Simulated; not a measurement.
# P_Ca in CaO (Fm-3m), charge −1, part 2 of 2

One charge state (−1) of a substitutional impurity in CaO (Fm-3m), run in a cell of 54 host atoms with 1 Ca taken out and 1 P put in.

Plane-wave PAW DFT, r2SCAN; relaxation and single points of a defect supercell at fixed charge in a uniform background.

So far: The structure; Relaxing the atoms, r2SCAN.

**2. Relaxing the atoms, r2SCAN (continued)**

Level of this step: plane-wave PAW DFT, r2SCAN; relaxation of all atoms of a defect supercell at fixed charge in a uniform background; PAW set soft_1.

The steps of the relaxation:

| step | energy less that of the first step (eV) | largest force component (eV/Å) |
| --- | --- | --- |
| 1 | 0.0000 | 2.4037 |
| 2 | -1.7228 | 2.0975 |
| 3 | -2.3592 | 1.1005 |
| 4 | -2.5838 | 1.0938 |
| 5 | -2.7474 | 0.8366 |
| 6 | -2.9303 | 1.2233 |
| 7 | -3.2178 | 0.6536 |
| 8 | -3.3444 | 1.6189 |
| 9 | -3.5532 | 0.5281 |
| 10 | -3.7202 | 0.5060 |
| 11 | -3.8626 | 0.1698 |
| 12 | -3.8867 | 0.0880 |
| 13 | -3.8880 | 0.0385 |
| 14 | -3.8882 | 0.0117 |

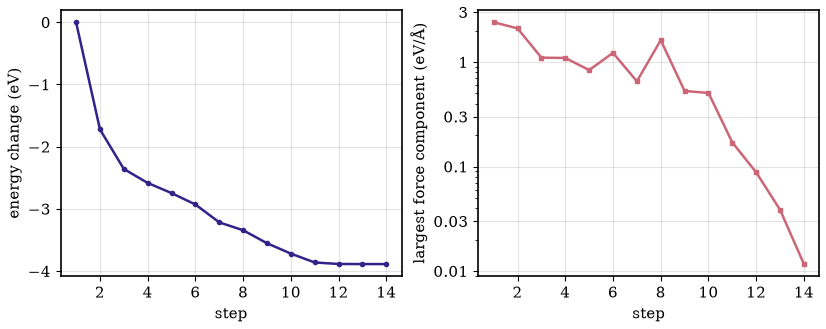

Energy and largest force along the relaxation.

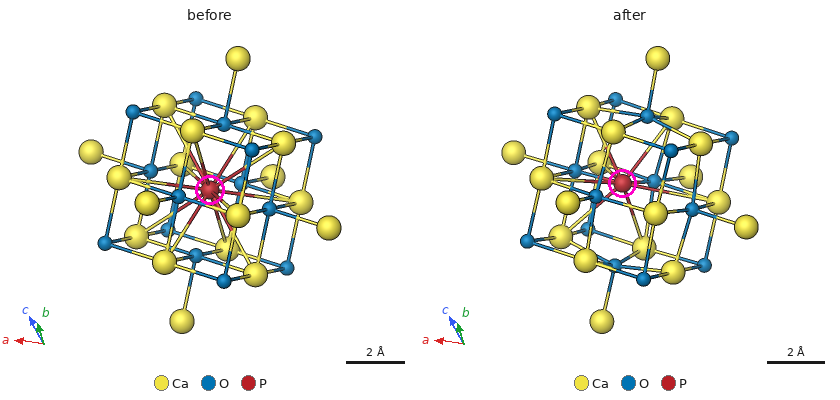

Before and after: the atoms that start within 5 Å of the centre. P51, which moves most, is ringed if it is among them.

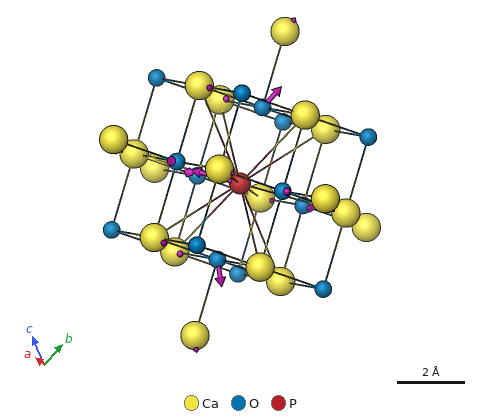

Displacements in the relaxation from the typed sites near the centre, exaggerated, the mean shift taken out; the longest in the cell stands for 0.85 Å.

The atoms that moved most (Å, from the sites as typed, ahead of the random displacement, the mean shift of all atoms taken out):

| atom | dx | dy | dz | length |
| --- | --- | --- | --- | --- |
| P51 | 0.000 | 0.600 | -0.603 | 0.851 |
| O34 | 0.387 | -0.141 | 0.125 | 0.431 |
| O44 | -0.387 | -0.126 | 0.141 | 0.430 |
| Ca47 | 0.000 | 0.201 | -0.201 | 0.284 |
| O46 | -0.004 | -0.032 | -0.241 | 0.243 |
| O28 | 0.005 | 0.241 | 0.029 | 0.242 |
| Ca37 | 0.000 | 0.126 | -0.126 | 0.178 |
| O32 | -0.001 | -0.170 | -0.027 | 0.172 |

The largest force component ends at 0.0117 eV/Å, within the tolerance of 0.02 eV/Å. The energy fell by 3.89 eV, counted from the randomly displaced start.

Neighbours of P51 at the end:

| atom | distance (Å) |
| --- | --- |
| O28 | 1.802 |
| O46 | 1.803 |
| Ca47 | 2.824 |
| O44 | 2.972 |
| O34 | 2.972 |
| Ca45 | 2.986 |
| Ca53 | 2.989 |
| Ca35 | 2.989 |
| Ca9 | 2.991 |

Among the atoms that came to bonding distance: O28–P51 1.80 Å (from 2.40); O46–P51 1.80 Å (from 2.40).

**3. Single point**

Defect states can disperse in a cell of this size, so the energy is taken again at a 2×2×2 shifted mesh, on the relaxed structure. This run also reports how far each state near the gap is spread.

The sampling is now a 2×2×2 shifted mesh.

Input file qm1.point/input.yaml:

```yaml
crystal:
  checkpoint: "../qm1.relax.run"
  host: checkpoint
total_charge: -1
basis:
  ecutwfc: 500
  xc_grid: 2
hamiltonian:
  xc: r2scan
  pseudopotentials: { kind: paw, paw: { folder: soft_1 } }
kpoints:
  mp_grid: { grid: [2, 2, 2], shift: [0.5, 0.5, 0.5] }
scf:
  occupations: { method: fermi_dirac, width: 0.01 }
  max_iter: 100
output:
  forces: true
  eigenvalues: true
  charged_corrections:
    epsilon: 3.85
    static_epsilon: 16.67
    defect_position: [0.666667, 0.666667, 0.333333]
  eigenstates: { localisation: true }
  populations: true
  band_densities: [{ bands: [v1, v1] }, { bands: [c1, c1] }]
  write_density: true
  write_potential: true
  volumetric_format: npy
  elf: true
checkpoint:
  read: "../qm1.relax.run"
  write: "../qm1.point.run"
  compress: false
  write_wavefunctions: false
  write_every: 100000
```

The run is started by

```console
$ dft run input.yaml --threads 4 --pin off --max-ram 15073MiB --backend cpu --events-out ev --progress --plain --runs-dir out
```

Numbers of over 12 decimals in the logs are rounded to 6 here.

Log:

```text
[...]
crystal.checkpoint: the structure is that of <dir>, a `relax` run, at its step 14: its result, under r2scan at a charge of -1 e; 54 atoms read, 0 with a starting moment; crystal.structure_sha256 for this input is
[...]
Crystal: 54 atoms, lattice volume = 744.345 Å³
Basis set: ecut = 500 eV, 18883 PW (Γ), exchange–correlation on 150×150×150 points (8 copies of the dense FFT grid, shifted against one another)
Bands: 268, of which v1, the nominal top of the filled ones, is band 214 counted from 1 (213 counted from 0)
Symmetry: 1 space group operations
[...]
k-points: 4 of 8 (time reversal used)
[...]
SCF iter   6: F=-63560.797542 eV  HF=-63560.797542 eV  |F-HF|=5.81e-9  |Δ(HF+E_count)|=   1.31e-7  Δρ=3.23e-6  dr2=7.52e-8  dr2_τ=9.19e-9  ethr=2.34e-11  ⟨swp⟩=20.5  Hψ=10619  notcnv=0
SCF 1 converged in 6 iterations: F = -63560.797542 eV  dr2 = 7.52e-8
  Residual-converged pass: ⟨swp⟩=1.2  Hψ=1093  notcnv=0  max |occ|·‖R‖ = 5.3e-9 eV (tolerance 1.0e-8 eV)  dr2=7.52e-8  dr2_τ=9.19e-9  dr2_onsite=2.61e-9  max |Δocc| = 0.0e0
[...]
SCF converged after 6 iterations
Free energy (F): -63560.797542 eV
[...]
Internal energy: -63560.797542 eV  (E = F + TS)
E sigma→0 (E₀):  -63560.797542 eV
Fermi energy:    10.853842 eV
[...]
--- Forces (eV/Å), atoms counted from 1 ---
  atom   1  Ca     0.00150255     0.00089174    -0.00399746
  atom   2  O      0.00026437     0.00097811     0.00710953
  [... 25 atoms left out ...]
  atom  28  O     -0.01768371    -0.03497280    -0.06252082
  [... 3 atoms left out ...]
  atom  32  O      0.00490730    -0.00569314     0.00184791
  [... 1 atom left out ...]
  atom  34  O      0.03581209     0.05352418     0.01435222
  atom  35  Ca    -0.01975482     0.00388085     0.01163895
  [... 1 atom left out ...]
  atom  37  Ca     0.00019518     0.00023994     0.00080358
  [... 6 atoms left out ...]
  atom  44  O     -0.03698147    -0.01288891    -0.04656306
  [... 1 atom left out ...]
  atom  46  O      0.01512108     0.06659467     0.03435459
  [... 3 atoms left out ...]
  atom  50  O     -0.00451014    -0.00192043     0.01343417
  atom  51  P      0.00135209    -0.03192748     0.03887842
  [... 1 atom left out ...]
  atom  53  Ca    -0.01386196    -0.01706030     0.00002159
  [... 1 atom left out ...]
  max |Σ_I F_I| component: 8.41e-3 eV/Å
--- Charged-cell corrections in eV (Makov–Payne, q = -1.000 e, ε = 3.850 of the electrons, 16.670 with the ions) ---
[...]
E_corr1          = +0.595995  (monopole, q²α_M/2εL)
  F Makov-Payne    = n/a  (the rows are of the electrons' constant alone; dft place-levels tells what screens the charge)
[...]
--- Band table (eV) ---
[...]
[... further k-points left out ...]
--- Löwdin populations: 54 sites ---
  site symbol       q [e]
     0     Ca      8.3353
     1      O      7.3697
  [... 25 atoms left out ...]
    27      O      7.0480
  [... 3 atoms left out ...]
    31      O      7.3609
  [... 1 atom left out ...]
    33      O      7.3710
    34     Ca      8.3366
  [... 1 atom left out ...]
    36     Ca      8.3321
  [... 6 atoms left out ...]
    43      O      7.3710
  [... 1 atom left out ...]
    45      O      7.0481
  [... 3 atoms left out ...]
    49      O      7.3608
    50      P      4.8966
  [... 1 atom left out ...]
    52     Ca      8.3369
  [... 1 atom left out ...]
  spilling = 0.018806 (of n_electrons = 428.000000)
--- Band densities, each state counted as filled ---
  window                                       electrons  max residual (eV)  cut levels
  bands: [v1, v1]                               2.000000             1.1e-9           0
  bands: [c1, c1]                               2.000000             9.6e-5           0
```

Run time: 2.1 min. Hardware: 4 threads of Arm Neoverse V1, shared host; peak memory 4.7 GiB.

Under r2SCAN at a 2×2×2 shifted mesh the largest force component on this structure is 0.07 eV/Å.

States next to the filling edge at the first k-point, on the run's own zero (eigenstates.tsv). The participation number counts the atoms that a state is spread over, of 54; bands count from 0.

| spin | band | energy (eV) | occupation | participation | largest share on | share |
| --- | --- | --- | --- | --- | --- | --- |
| both | 208 | 7.122 | 2.00 | 14.2 | O50 | 0.15 |
| both | 209 | 7.208 | 2.00 | 10.1 | O34 | 0.20 |
| both | 210 | 7.336 | 2.00 | 14.6 | O44 | 0.15 |
| both | 211 | 7.366 | 2.00 | 14.8 | O34 | 0.13 |
| both | 212 | 7.841 | 2.00 | 5.6 | O44 | 0.28 |
| both | 213 | 10.004 | 2.00 | 4.2 | P51 | 0.45 |
| both | 214 | 11.803 | 0.00 | 17.5 | P51 | 0.18 |
| both | 215 | 12.047 | 0.00 | 40.6 | Ca47 | 0.04 |
| both | 216 | 12.143 | 0.00 | 41.3 | Ca3 | 0.04 |
| both | 217 | 12.306 | 0.00 | 32.2 | P51 | 0.10 |
| both | 218 | 12.503 | 0.00 | 28.8 | P51 | 0.11 |

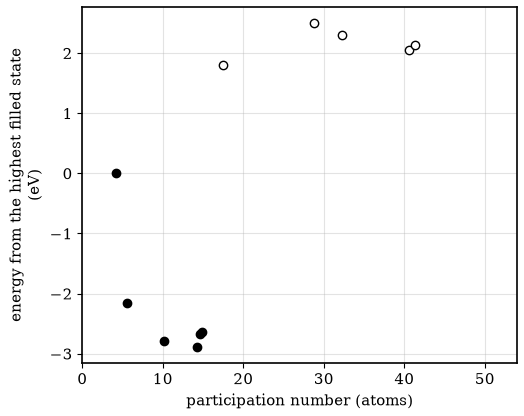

States next to the filling edge at the first k-point: energy against spread. Filled marks are occupied, open marks empty.

Under r2SCAN at the first k-point of a 2×2×2 shifted mesh, the highest filled state is spread over 4 of 54 atoms, and the lowest empty one, 1.80 eV above it, is spread over 18 of 54 atoms.

Valence electrons by atom (Löwdin), nearest atoms first, with the excess over far atoms of the same element, which can also hold differences between inequivalent host sites (the log counts sites from 0):

| atom | distance from the centre (Å) | electrons | excess |
| --- | --- | --- | --- |
| P51 | 0.86 | 4.897 | - |
| O46 | 2.38 | 7.048 | -0.322 |
| O28 | 2.39 | 7.048 | -0.322 |
| O50 | 2.56 | 7.361 | -0.009 |
| O32 | 2.56 | 7.361 | -0.009 |
| O34 | 2.79 | 7.371 | 0.001 |
| O44 | 2.79 | 7.371 | 0.001 |
| Ca37 | 3.21 | 8.332 | -0.004 |

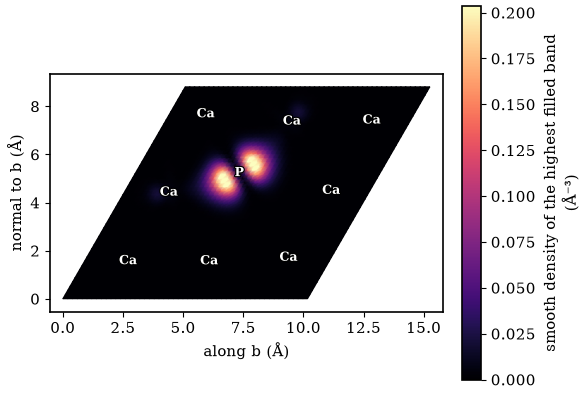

Smooth density of the highest filled band in the bc plane at fractional x = 0.667, through the centre, with atoms of Ca and P within 0.45 Å of it.

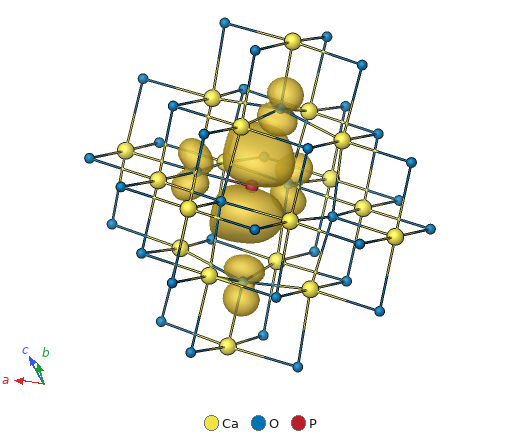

Surface of smooth density of the highest filled band = 0.026 Å⁻³, which holds about 70 % of the integral of its size. Atoms within 5.5 Å of the centre are drawn.

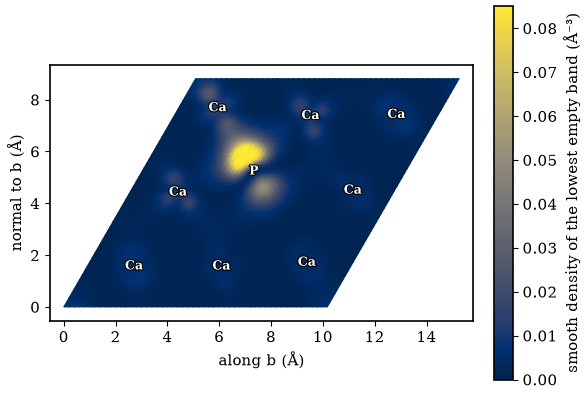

Smooth density of the lowest empty band in the bc plane at fractional x = 0.667, through the centre, with atoms of Ca and P within 0.45 Å of it.

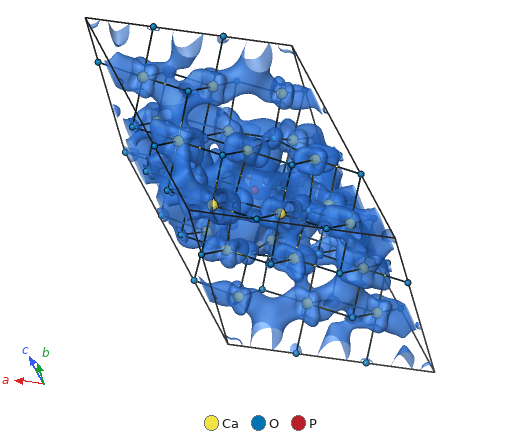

Surface of smooth density of the lowest empty band = 0.0024 Å⁻³, which holds about 70 % of the integral of its size.

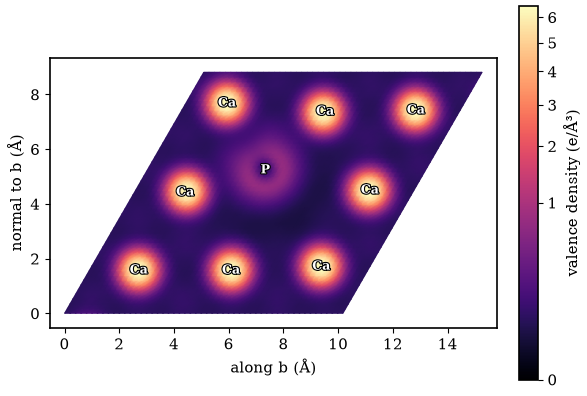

Valence density in the bc plane at fractional x = 0.667, through the centre, with atoms of Ca and P within 0.45 Å of it. It is the smooth field of the valence electrons, not physical close to the nuclei. The colour scale is stretched toward low values.

From the caveats of place-levels on the r2SCAN run of this state at a 2×2×2 shifted mesh, each cut to its opening words:

- charge −1: its alignment with the host at atomic sites is doubtful: the cell is too small to show whether the defect's potential has decayed: take a larger one

**4. What came out**

```json
{
  "charge": "−1",
  "total moment": "none, the run has no spin polarisation",
  "energy gained in the first finished relaxation of this state as set up": "3.89 eV, from the randomly displaced start",
  "largest displacement from the ideal sites": "0.85 Å",
  "neighbours of P51": "O 1.80, O 1.80, Ca 2.82, O 2.97, O 2.97, Ca 2.99, Ca 2.99, Ca 2.99, Ca 2.99 Å",
  "correction by place-levels, image charge and alignment (r2SCAN)": "0.24 eV",
  "move of P51 off its site": "0.85 Å",
  "highest filled state at the first k-point": "spread over 4 of 54 atoms",
  "lowest empty state at the first k-point": "1.80 eV above it, spread over 18 of 54 atoms"
}
```

In words: At charge −1 the cell relaxes by 3.89 eV from its start (a figure that depends in part on that start) in its first finished relaxation; after the last one (r2SCAN) atoms stand up to 0.85 Å from the ideal sites; at the first k-point the highest filled state is spread over 4 of 54 atoms and the lowest empty one lies 1.80 eV above it. place-levels (r2SCAN) holds charge −1 at 0 μB, and puts (0/−1) at 3.43 eV (no change of the lowest state) above the valence top, with a gap of 4.20 eV. The energy fell by 3.888 eV from the randomly displaced start; against the sites as typed, P51 ends farthest off, by 0.85 Å, once the mean shift is taken out. P51 ends 0.86 Å from where it was put, so the defect's name tells the start alone. Against a neutral run at the same places, place-levels reads the difference in charge as narrow (1.13 Å where it is widest against the cell, wide from 1.44 Å); the carrier so read can be that of either run. What this leaves open: r2SCAN makes the gap too small and tends to spread out bound carriers.

[Logs are printed without paths, hosts, clocks, repeated set-up lines and the standing remarks that a program may print on its own settings, such as how far it seeks lower states.]

[Hosts, paths, dates, database ids (printed as entryN), source tags and the programs' standing remarks are cut or masked in the printed files.]

[A defect's name tells the site on which it was built; relaxed atoms can leave that site.]

[For some hosts the program warned that the k-mesh of the response run may be too coarse for force constants and the static dielectric constant; such warnings are not shown here.]
